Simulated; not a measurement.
## Te_F (−1) in a 72-atom cell of MgF2 (P4_2/mnm)

Aim: the structure, spin and electronic states of Te_F in MgF2 (P4_2/mnm) with charge −1. The model is a cell of 72 host atoms with 1 F taken out and 1 Te put in.

Program: an electronic-structure code. Level of theory: plane-wave PAW DFT, PBEsol; relaxation and single points of a defect supercell at fixed charge in a uniform background. Results are calculated unless marked as measured.

## 1. The starting structure

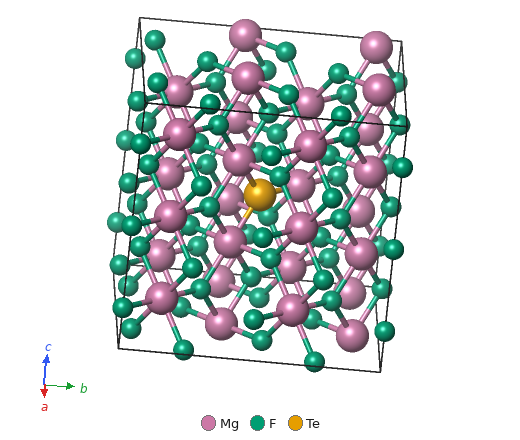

The starting structure, seen slightly off an axis (magnesium pink, fluorine teal, tellurium orange). Bonds to atoms that aren't drawn are left out. Some periodic images of atoms are drawn too.

The cell holds 72 atoms: 24 Mg, 47 F and 1 Te. Cell: a = 9.279 Å, b = 9.279 Å, c = 9.191 Å, α = 90.0°, β = 90.0°, γ = 90.0°. It derives from MgF2 (space group P4_2/mnm). Nearest the centre at fractional (0.402, 0.598, 0.500): Te28 at 0.00 Å, Mg25 at 1.99 Å, Mg62 at 2.00 Å, Mg68 at 2.00 Å, F48 at 2.58 Å, F29 at 2.82 Å, F15 at 2.82 Å, F35 at 2.82 Å. The cell carries charge −1.

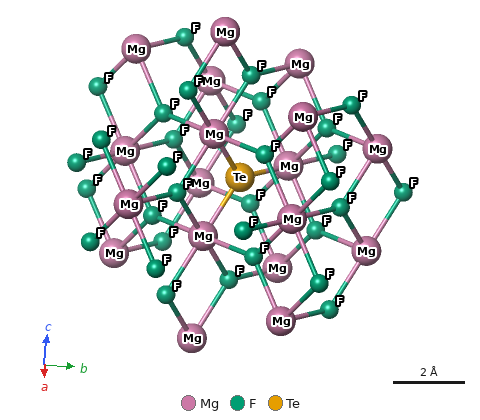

The atoms within 5 Å of the centre.

As a file:

```xyz
72
Lattice="9.2787 0.0000 0.0000 0.0000 9.2787 0.0000 0.0000 0.0000 9.1909" Properties=species:S:1:pos:R:3 pbc="T T T"
Mg    2.3197    2.3197    1.5318
Mg    0.0000    0.0000    0.0000
F     3.2315    3.2315    0.0000
F     3.7276    0.9118    1.5318
F     1.4079    1.4079    0.0000
F     0.9118    3.7276    1.5318
Mg    2.3197    2.3197    4.5955
Mg    0.0000    0.0000    3.0636
F     3.2315    3.2315    3.0636
F     3.7276    0.9118    4.5955
F     1.4079    1.4079    3.0636
F     0.9118    3.7276    4.5955
Mg    2.3197    2.3197    7.6591
Mg    0.0000    0.0000    6.1273
F     3.2315    3.2315    6.1273
F     3.7276    0.9118    7.6591
F     1.4079    1.4079    6.1273
F     0.9118    3.7276    7.6591
Mg    2.3197    6.9591    1.5318
Mg    0.0000    4.6394    0.0000
F     3.2315    7.8709    0.0000
F     3.7276    5.5512    1.5318
F     1.4079    6.0472    0.0000
F     0.9118    8.3669    1.5318
Mg    2.3197    6.9591    4.5955
Mg    0.0000    4.6394    3.0636
F     3.2315    7.8709    3.0636
Te    3.7276    5.5512    4.5955
F     1.4079    6.0472    3.0636
F     0.9118    8.3669    4.5955
Mg    2.3197    6.9591    7.6591
Mg    0.0000    4.6394    6.1273
F     3.2315    7.8709    6.1273
F     3.7276    5.5512    7.6591
F     1.4079    6.0472    6.1273
F     0.9118    8.3669    7.6591
Mg    6.9591    2.3197    1.5318
Mg    4.6394    0.0000    0.0000
F     7.8709    3.2315    0.0000
F     8.3669    0.9118    1.5318
F     6.0472    1.4079    0.0000
F     5.5512    3.7276    1.5318
Mg    6.9591    2.3197    4.5955
Mg    4.6394    0.0000    3.0636
F     7.8709    3.2315    3.0636
F     8.3669    0.9118    4.5955
F     6.0472    1.4079    3.0636
F     5.5512    3.7276    4.5955
Mg    6.9591    2.3197    7.6591
Mg    4.6394    0.0000    6.1273
F     7.8709    3.2315    6.1273
F     8.3669    0.9118    7.6591
F     6.0472    1.4079    6.1273
F     5.5512    3.7276    7.6591
Mg    6.9591    6.9591    1.5318
Mg    4.6394    4.6394    0.0000
F     7.8709    7.8709    0.0000
F     8.3669    5.5512    1.5318
F     6.0472    6.0472    0.0000
F     5.5512    8.3669    1.5318
Mg    6.9591    6.9591    4.5955
Mg    4.6394    4.6394    3.0636
F     7.8709    7.8709    3.0636
F     8.3669    5.5512    4.5955
F     6.0472    6.0472    3.0636
F     5.5512    8.3669    4.5955
Mg    6.9591    6.9591    7.6591
Mg    4.6394    4.6394    6.1273
F     7.8709    7.8709    6.1273
F     8.3669    5.5512    7.6591
F     6.0472    6.0472    6.1273
F     5.5512    8.3669    7.6591
```

The host's dielectric constants go in as inputs: (2.03, 2.03, 2.06) for the electrons alone, (5.73, 5.73, 4.84) with the ions, from a response run on this crystal (DFPT, PBEsol) at that run's own cell.

The cell's shortest repeat is 9.2 Å.

## 2. Geometry, PBEsol

Each atom starts 0.05 Å or so off its site in a random direction: a symmetric start keeps its symmetry, and would miss off-centre moves and Jahn–Teller distortions. Forces are taken at one point at (¼, ¼, ¼). The cell holds 1 electron more than the neutral one, with a uniform background that keeps it neutral on the whole.

File qm1.relax/input.yaml:

```yaml
crystal:
  lattice:
    - [4.63936861, 0.0, 0.0]
    - [0.0, 4.63936861, 0.0]
    - [0.0, 0.0, 3.06364118]
  atoms:
    - { symbol: Mg, position: [0.5, 0.5, 0.5] }
    - { symbol: Mg, position: [0.0, 0.0, 0.0] }
    - { symbol: F, position: [0.69653738, 0.69653738, 0.0] }
    - { symbol: F, position: [0.80346262, 0.19653738, 0.5] }
    - { symbol: F, position: [0.30346262, 0.30346262, 0.0] }
    - { symbol: F, position: [0.19653738, 0.80346262, 0.5] }
  supercell: [2, 2, 3]
  defects: [{ substitution: { at: 27, symbol: Te } }]
total_charge: -1
basis:
  ecutwfc: 420
  xc_grid: 2
hamiltonian:
  xc: pbesol
  pseudopotentials: { kind: paw, paw: { folder: soft_1 }, xc_functional: pbe }
kpoints:
  mp_grid: { grid: [1, 1, 1], shift: [0.25, 0.25, 0.25] }
scf:
  occupations: { method: fixed }
  max_iter: 60
output:
  forces: true
  charged_corrections: { epsilon: [2.03, 2.03, 2.06], static_epsilon: [5.73, 5.73, 4.84] }
relax:
  f_tol: 0.02
  max_steps: 80
  random_displacement: { amplitude: 0.05, seed: 8517 }
checkpoint:
  write: "../qm1.relax.run"
  compress: false
  write_wavefunctions: true
  write_every: 100000
```

Run with:

```sh
> dft run input.yaml --threads 4 --pin off --max-ram 15073MiB --backend cpu --events-out ev --progress --plain --runs-dir out
```

Numbers of over 12 decimals in the logs are rounded to 6 here.

The program printed:

```text
[... repeated set-up lines and file paths are left out, and long positions are rounded to six places ...]
Engine: dft, aarch64-unknown-linux-gnu
Pseudopotentials: kind: paw
Pseudopotential: Mg, paw, valence charge 10, recommended cutoff 420 eV (normal), soft_1/Mg.paw
Pseudopotential: F, paw, valence charge 7, recommended cutoff 420 eV (normal), soft_1/F.paw
Pseudopotential: Te, paw, valence charge 16, recommended cutoff 420 eV (normal), soft_1/Te.paw
Functional definition: PBEsol
  exchange = pbesol_x
  correlation = pbesol_c
Crystal: 72 atoms, lattice volume = 791.292 Å³
Basis set: ecut = 420 eV, 15483 PW (Γ), exchange–correlation on 128×128×128 points (8 copies of the dense FFT grid, shifted against one another)
Bands: 365, of which v1, the nominal top of the filled ones, is band 293 counted from 1 (292 counted from 0)
Symmetry: 1 space group operations
k-points: 1
Non-local potential: Mg, projectors of the file, l = 0: 3, l = 1: 2, l = 2: 1
Non-local potential: F, projectors of the file, l = 0: 2, l = 1: 2, l = 2: 1
Non-local potential: Te, projectors of the file, l = 0: 2, l = 1: 2, l = 2: 2, l = 3: 1
PAW form: soft (Blöchl's): semilocal exchange-correlation on the pseudo side does not see the compensation charge
PAW frozen core: Mg, regenerated for the run's functional, and the local potential with it (the file was generated under x = pbe(κ = 0.804, μ = 0.219515), c = pbe(β = 0.066725))
PAW frozen core: F, regenerated for the run's functional, and the local potential with it (the file was generated under x = pbe(κ = 0.804, μ = 0.219515), c = pbe(β = 0.066725))
PAW frozen core: Te, regenerated for the run's functional, and the local potential with it (the file was generated under x = pbe(κ = 0.804, μ = 0.219515), c = pbe(β = 0.066725))
PAW one-centre angular grid: Mg, 110 points (default); XC on 64 Gauss nodes
PAW one-centre angular grid: F, 110 points (default); XC on 64 Gauss nodes
PAW one-centre angular grid: Te, 590 points (default); XC on 64 Gauss nodes
Initial density: superposition of atomic densities (chi_scale 0.1, normalization cell, long waves 13 % of neutral atoms scaled as one to the charged cell's electrons (reshape's long-wave potential 1.13 eV rms, cloud 1.98 Å wide))
Initial wavefunctions: pseudopotential atomic-orbital guess
Functional: x = pbesol(κ = 0.804, μ = 0.123457), c = pbesol(β = 0.046)
SCF iter   1: F=—  HF=-90557.412138 eV  |F-HF|=—  |Δ(HF+E_count)|=         —  Δρ=1.29e-1  dr2=1.35e2  ethr=3.10e-3  ⟨swp⟩=8.0  Hψ=1254  notcnv=0  defer=68
preconditioner: auto → Resta (q_TF=auto, 2.595 Å⁻¹)  ε∞=3.1  [insulator: Δε(μ)=4.066 eV  Ē_g=17.799 eV  n_scr=250 (ndim 8)  ℏωp=25.9 eV  f_vac=0.005  ε∞_Penn≈3.1]
SCF iter   2: F=—  HF=-90517.211785 eV  |F-HF|=—  |Δ(HF+E_count)|=    4.02e1  Δρ=5.04e-2  dr2=2.79e1  ethr=3.10e-3  ⟨swp⟩=5.0  Hψ=700  notcnv=0  defer=68
SCF iter   3: F=—  HF=-90509.549575 eV  |F-HF|=—  |Δ(HF+E_count)|=    7.66e0  Δρ=2.04e-2  dr2=5.50e0  ethr=3.10e-3  ⟨swp⟩=3.0  Hψ=667  notcnv=0  defer=68
SCF iter   4: F=—  HF=-90507.730710 eV  |F-HF|=—  |Δ(HF+E_count)|=    1.82e0  Δρ=5.18e-3  dr2=2.58e-1  ethr=9.38e-4  ⟨swp⟩=3.0  Hψ=602  notcnv=0  defer=70
SCF iter   5: F=—  HF=-90507.736928 eV  |F-HF|=—  |Δ(HF+E_count)|=   6.22e-3  Δρ=2.29e-3  dr2=3.35e-2  ethr=4.41e-5  ⟨swp⟩=3.0  Hψ=541  notcnv=0  defer=70
SCF iter   6: F=—  HF=-90507.744880 eV  |F-HF|=—  |Δ(HF+E_count)|=   7.95e-3  Δρ=1.54e-3  dr2=1.07e-2  ethr=5.72e-6  ⟨swp⟩=2.0  Hψ=585  notcnv=0  defer=70
SCF iter   7: F=—  HF=-90507.742704 eV  |F-HF|=—  |Δ(HF+E_count)|=   2.18e-3  Δρ=2.26e-4  dr2=3.47e-4  ethr=1.83e-6  ⟨swp⟩=2.0  Hψ=494  notcnv=0  defer=70
SCF iter   8: F=—  HF=-90507.745163 eV  |F-HF|=—  |Δ(HF+E_count)|=   2.46e-3  Δρ=6.78e-5  dr2=3.04e-5  ethr=5.93e-8  ⟨swp⟩=2.0  Hψ=494  notcnv=0  defer=70
SCF iter   9: F=-90507.745166 eV  HF=-90507.745168 eV  |F-HF|=1.95e-6  |Δ(HF+E_count)|=   5.12e-6  Δρ=3.10e-5  dr2=4.77e-6  ethr=1.71e-9  ⟨swp⟩=4.0  Hψ=1152  notcnv=0
SCF 1 converged in 9 iterations: F = -90507.745166 eV  dr2 = 4.77e-6
  greatest PAW one-centre occupation: 1.001 electrons in one spin orbital (limit 2), on the Mg atom at site 24 (counted from 0), in its partial waves of l = 1
relax step   1: F+E_penalty+E_count = -90507.74516619 eV  Δ(F+E_penalty+E_count) = +0.000e0 eV  max|allowed force component| = 1.123e1 eV/Å  Δτ_max = 0.0000 Å  (9 SCF iters, dr2 threshold 1.00e-5 eV, accepted)
[... the SCF cycles and remarks between the steps are left out from here to the last step ...]
relax step   2: F+E_penalty+E_count = -90512.93141989 eV  Δ(F+E_penalty+E_count) = -5.186e0 eV  max|allowed force component| = 4.769e0 eV/Å  Δτ_max = 0.1949 Å  (6 SCF iters, dr2 threshold 1.00e-4 eV, accepted)
relax step   3: F+E_penalty+E_count = -90516.52216096 eV  Δ(F+E_penalty+E_count) = -3.591e0 eV  max|allowed force component| = 1.338e0 eV/Å  Δτ_max = 0.1977 Å  (6 SCF iters, dr2 threshold 1.00e-4 eV, accepted)
relax step   4: F+E_penalty+E_count = -90517.59739135 eV  Δ(F+E_penalty+E_count) = -1.075e0 eV  max|allowed force component| = 2.845e-1 eV/Å  Δτ_max = 0.1759 Å  (6 SCF iters, dr2 threshold 1.00e-4 eV, accepted)
relax step   5: F+E_penalty+E_count = -90517.81067657 eV  Δ(F+E_penalty+E_count) = -2.133e-1 eV  max|allowed force component| = 2.677e-1 eV/Å  Δτ_max = 0.2000 Å  (6 SCF iters, dr2 threshold 5.06e-6 eV, accepted)
relax step   6: F+E_penalty+E_count = -90517.96169182 eV  Δ(F+E_penalty+E_count) = -1.510e-1 eV  max|allowed force component| = 2.425e-1 eV/Å  Δτ_max = 0.1960 Å  (7 SCF iters, dr2 threshold 4.48e-6 eV, accepted)
relax step   7: F+E_penalty+E_count = -90518.11281973 eV  Δ(F+E_penalty+E_count) = -1.511e-1 eV  max|allowed force component| = 1.920e-1 eV/Å  Δτ_max = 0.2000 Å  (6 SCF iters, dr2 threshold 4.83e-5 eV, accepted)
relax step   8: F+E_penalty+E_count = -90518.22383097 eV  Δ(F+E_penalty+E_count) = -1.110e-1 eV  max|allowed force component| = 5.803e-2 eV/Å  Δτ_max = 0.2000 Å  (6 SCF iters, dr2 threshold 2.31e-5 eV, accepted)
relax step   9: F+E_penalty+E_count = -90518.22930136 eV  Δ(F+E_penalty+E_count) = -5.470e-3 eV  max|allowed force component| = 1.455e-1 eV/Å  Δτ_max = 0.0836 Å  (8 SCF iters, accepted)
relax step  10: F+E_penalty+E_count = -90518.23519252 eV  Δ(F+E_penalty+E_count) = -5.891e-3 eV  max|allowed force component| = 1.190e-1 eV/Å  Δτ_max = 0.2000 Å  (7 SCF iters, dr2 threshold 1.93e-6 eV, accepted)
relax step  11: F+E_penalty+E_count = -90518.23041855 eV  Δ(F+E_penalty+E_count) = +4.774e-3 eV  max|allowed force component| = 2.202e-1 eV/Å  Δτ_max = 0.0353 Å  (5 SCF iters, dr2 threshold 9.48e-6 eV, rejected (line search))
relax step  12: F+E_penalty+E_count = -90518.23972442 eV  Δ(F+E_penalty+E_count) = -4.532e-3 eV  max|allowed force component| = 5.659e-2 eV/Å  Δτ_max = 0.0175 Å  (7 SCF iters, accepted)
relax step  13: F+E_penalty+E_count = -90518.25106088 eV  Δ(F+E_penalty+E_count) = -1.134e-2 eV  max|allowed force component| = 7.788e-2 eV/Å  Δτ_max = 0.1000 Å  (7 SCF iters, dr2 threshold 7.24e-7 eV, accepted)
relax step  14: F+E_penalty+E_count = -90518.28580619 eV  Δ(F+E_penalty+E_count) = -3.475e-2 eV  max|allowed force component| = 2.589e-1 eV/Å  Δτ_max = 0.1500 Å  (7 SCF iters, dr2 threshold 1.37e-6 eV, accepted)
relax step  15: F+E_penalty+E_count = -90518.34842847 eV  Δ(F+E_penalty+E_count) = -6.262e-2 eV  max|allowed force component| = 3.145e-1 eV/Å  Δτ_max = 0.1972 Å  (6 SCF iters, dr2 threshold 6.70e-5 eV, accepted)
relax step  16: F+E_penalty+E_count = -90518.39022814 eV  Δ(F+E_penalty+E_count) = -4.180e-2 eV  max|allowed force component| = 9.803e-2 eV/Å  Δτ_max = 0.1492 Å  (6 SCF iters, dr2 threshold 9.89e-5 eV, accepted)
relax step  17: F+E_penalty+E_count = -90518.39410723 eV  Δ(F+E_penalty+E_count) = -3.879e-3 eV  max|allowed force component| = 2.402e-2 eV/Å  Δτ_max = 0.0269 Å  (6 SCF iters, dr2 threshold 9.34e-7 eV, accepted)
SCF iter   1: F=—  HF=-90518.392725 eV  |F-HF|=—  |Δ(HF+E_count)|=         —  Δρ=2.40e-4  dr2=3.28e-4  ethr=7.63e-7  ⟨swp⟩=4.0  Hψ=701  notcnv=0  defer=70
SCF iter   2: F=—  HF=-90518.392650 eV  |F-HF|=—  |Δ(HF+E_count)|=   7.45e-5  Δρ=1.14e-4  dr2=5.46e-5  ethr=5.59e-8  ⟨swp⟩=2.0  Hψ=654  notcnv=0  defer=68
SCF iter   3: F=—  HF=-90518.394238 eV  |F-HF|=—  |Δ(HF+E_count)|=   1.59e-3  Δρ=2.44e-5  dr2=2.41e-6  ethr=9.32e-9  ⟨swp⟩=2.0  Hψ=566  notcnv=0  defer=68
SCF iter   4: F=—  HF=-90518.394238 eV  |F-HF|=—  |Δ(HF+E_count)|=   5.26e-7  Δρ=1.16e-5  dr2=5.56e-7  ethr=4.11e-10  ⟨swp⟩=2.0  Hψ=566  notcnv=0  defer=68
SCF iter   5: F=-90518.394238 eV  HF=-90518.394238 eV  |F-HF|=3.75e-9  |Δ(HF+E_count)|=   1.32e-7  Δρ=2.18e-6  dr2=2.50e-8  ethr=1.71e-11  ⟨swp⟩=3.0  Hψ=1154  notcnv=0
SCF 18 converged in 5 iterations: F = -90518.394238 eV  dr2 = 2.50e-8
relax step  18: F+E_penalty+E_count = -90518.39423809 eV  Δ(F+E_penalty+E_count) = -1.309e-4 eV  max|allowed force component| = 5.148e-3 eV/Å  Δτ_max = 0.0034 Å  (5 SCF iters, accepted)
NSCF: frozen V_eff on 1 k-points
the band table was solved once a step of the walk had ended and its energy, with any forces and stress, was formed, with the checks that follow a solve (1522 applications of the Hamiltonian). They found nothing against the state; [...]
SCF converged after 5 iterations
Free energy (F): -90518.394238 eV
Harris-Foulkes:  -90518.394238 eV  (|F-HF|=3.75e-9)
Internal energy: -90518.394238 eV  (E = F + TS)
E sigma→0 (E₀):  -90518.394238 eV
Fermi energy:    6.543489 eV
--- Per-component energies (eV) ---
  E_band       = -9890.364505
  E_kinetic    = 11252.586546
  E_local      = -66521.397812  (includes V_loc(G=0)·N_el)
  E_nonlocal   = 8876.865496
  E_hartree    = 23464.685401
  E_xc         = -4367.483544
  E_vxc        = -5587.100647  (∫ρ·V_xc dr)
  E_paw        = -20874.520927  (= ΣΔE_a)
  E_vpaw       = -4840.717569  (= ΣTr[D̂ρ^β])
  E_aug_tail   = 0.028750  (compensation charges beyond the density's cutoff)
  E_ewald      = -42352.940460
  E_core_change = 3.782312  (= ΣΔE_core)
  E_smearing   = -0.000000  (= −TS)
  E_closure    = -0.000000  (closes the sum)
  E_deformation_potential = -13.296008  (in the stress; not in F)
  Σ components = -90518.394238   (vs F -90518.394238, Δ=0.00e0)
--- Forces (eV/Å), atoms counted from 1 ---
  atom   1  Mg     0.00016242    -0.00071879     0.00018204
  atom   2  Mg     0.00068566    -0.00046767     0.00003469
  [... 12 atoms left out ...]
  atom  15  F      0.00080507    -0.00141616     0.00173196
  [... 9 atoms left out ...]
  atom  25  Mg    -0.00112305     0.00032146     0.00007549
  [... 2 atoms left out ...]
  atom  28  Te    -0.00514721     0.00060196     0.00018007
  atom  29  F      0.00037828    -0.00150050     0.00155567
  [... 3 atoms left out ...]
  atom  33  F      0.00043914     0.00210916     0.00048132
  [... 1 atom left out ...]
  atom  35  F      0.00018461    -0.00137759    -0.00121270
  [... 12 atoms left out ...]
  atom  48  F      0.00068358    -0.00035266     0.00002527
  [... 13 atoms left out ...]
  atom  62  Mg     0.00029014     0.00050941    -0.00083525
  [... 5 atoms left out ...]
  atom  68  Mg     0.00008925     0.00067884     0.00056376
  [... 2 atoms left out ...]
  atom  71  F     -0.00056830    -0.00082165     0.00004212
  [... 1 atom left out ...]
  max |Σ_I F_I| component: 2.13e-5 eV/Å
--- Charged-cell corrections in eV (Makov–Payne, q = -1.000 e, ε = [5.730, 5.730, 4.840]) ---
  F (periodic)     = -90518.394238  (uncorrected; the corrections below are reported, never added to it)
  E_corr1          = +0.406973  (monopole, q²α_M/2ε̄L, of the cell on which ε is isotropic)
  F Makov-Payne    = -90517.987265  (F + E_corr1; no measured alignment; for a localised charge, not one spread in a band: unchecked)
  no potential alignment in this run, which stands beside a crystal: run the host's input off dft write-host-input, and read the two finished runs by dft place-levels (neither reads a slab, a wire or a sheet, whose cell leaves a vacuum)
--- Band table (eV) ---
  k-point 0: bands = ["-68.2498", "-68.2493", "-68.1991", "-68.0438", [... 357 left out ...] "18.1597", "18.1998", "18.2360", "18.2728"]
--- Relaxed structure (18 steps of the walk, 17 accepted, 0 SCFs on fresh bases) ---
  F+E_penalty+E_count = -90518.39423809 eV   max|allowed force component| = 5.148e-3 eV/Å
  atoms:
    - { symbol: Mg, position: [0.253907, 0.244313, 0.166039] }
    - { symbol: Mg, position: [0.000880, 0.002198, 0.000706] }
    [... 12 atoms left out ...]
    - { symbol: F, position: [0.375103, 0.310054, 0.672479] }
    [... 9 atoms left out ...]
    - { symbol: Mg, position: [0.290038, 0.861036, 0.500658] }
    [... 2 atoms left out ...]
    - { symbol: Te, position: [0.304364, 0.583611, 0.500745] }
    - { symbol: F, position: [0.093639, 0.681472, 0.288659] }
    [... 3 atoms left out ...]
    - { symbol: F, position: [0.355261, 0.870215, 0.697139] }
    [... 1 atom left out ...]
    - { symbol: F, position: [0.093531, 0.681576, 0.712768] }
    [... 12 atoms left out ...]
    - { symbol: F, position: [0.613368, 0.403069, 0.500695] }
    [... 13 atoms left out ...]
    - { symbol: Mg, position: [0.509147, 0.487876, 0.326833] }
    [... 5 atoms left out ...]
    - { symbol: Mg, position: [0.509169, 0.487802, 0.674591] }
    [... 2 atoms left out ...]
    - { symbol: F, position: [0.651582, 0.650384, 0.669892] }
    [... 1 atom left out ...]
```

It took 4 min on 4 threads of Arm Neoverse V1, shared host; peak memory 1.7 GiB.

Relaxation path:

```tsv
step	energy less that of the first step (eV)	largest force component (eV/Å)
1	0.0000	11.2296
2	-5.1863	4.7687
3	-8.7770	1.3383
4	-9.8522	0.2845
5	-10.0655	0.2677
6	-10.2165	0.2425
7	-10.3677	0.1920
8	-10.4787	0.0580
9	-10.4841	0.1455
10	-10.4900	0.1190
11	-10.4853	0.2202
12	-10.4946	0.0566
13	-10.5059	0.0779
14	-10.5406	0.2589
15	-10.6033	0.3145
16	-10.6451	0.0980
17	-10.6489	0.0240
18	-10.6491	0.0051
```

Relaxation step 11 was tried and not accepted.

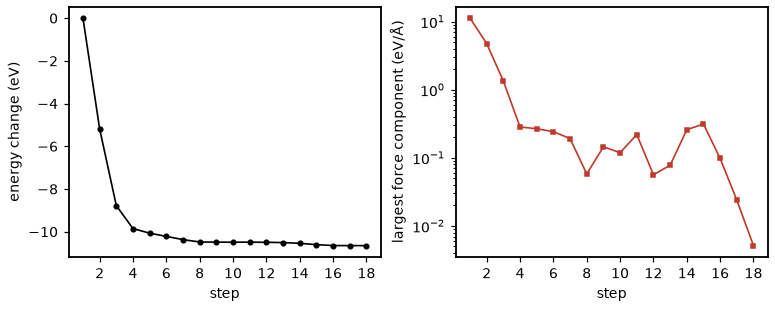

Energy and largest force along the relaxation.

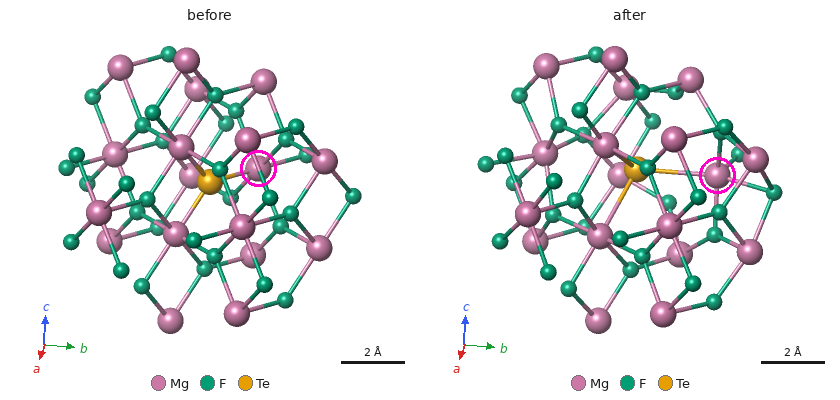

Before and after: the atoms that start within 5 Å of the centre. Mg25, which moves most, is ringed if it is among them.

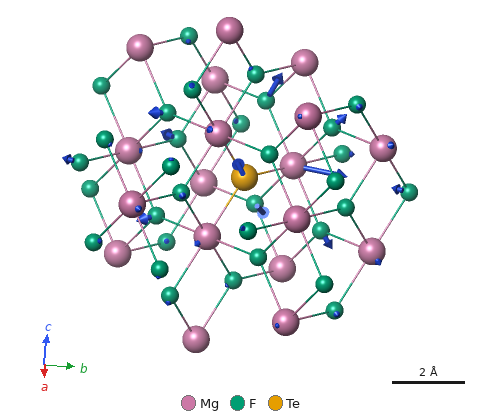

Displacements in the relaxation from the typed sites near the centre, exaggerated, the mean shift taken out; the longest in the cell stands for 1.10 Å.

The atoms that moved most (Å, from the sites as typed, ahead of the random displacement, the mean shift of all atoms taken out):

```tsv
atom	dx	dy	dz	length
Mg25	0.372	1.036	0.000	1.101
Te28	-0.903	-0.130	0.000	0.913
F35	-0.540	0.283	0.417	0.739
F29	-0.539	0.282	-0.417	0.737
F15	0.249	-0.349	0.047	0.431
F9	0.249	-0.348	-0.047	0.430
F12	-0.320	-0.285	0.000	0.428
F27	0.065	0.210	-0.274	0.351
```

The largest force component ends at 0.0051 eV/Å, within the tolerance of 0.02 eV/Å. The energy fell by 10.65 eV, counted from the randomly displaced start.

Neighbours of Te28 at the end:

```tsv
atom	distance (Å)
Mg25	2.578
Mg62	2.637
Mg68	2.637
F29	2.906
F35	2.907
F12	2.983
F9	3.060
F15	3.060
Mg7	3.067
```

(Part 1 of 2 ends here.)

[Logs are printed without paths, hosts, clocks, repeated set-up lines and the standing remarks that a program may print on its own settings, such as how far it seeks lower states.]

[Hosts, paths, dates, database ids (printed as entryN), source tags and the programs' standing remarks are cut or masked in the printed files.]

[A defect's name tells the site on which it was built; relaxed atoms can leave that site.]

[For some hosts the program warned that the k-mesh of the response run may be too coarse for force constants and the static dielectric constant; such warnings are not shown here.]
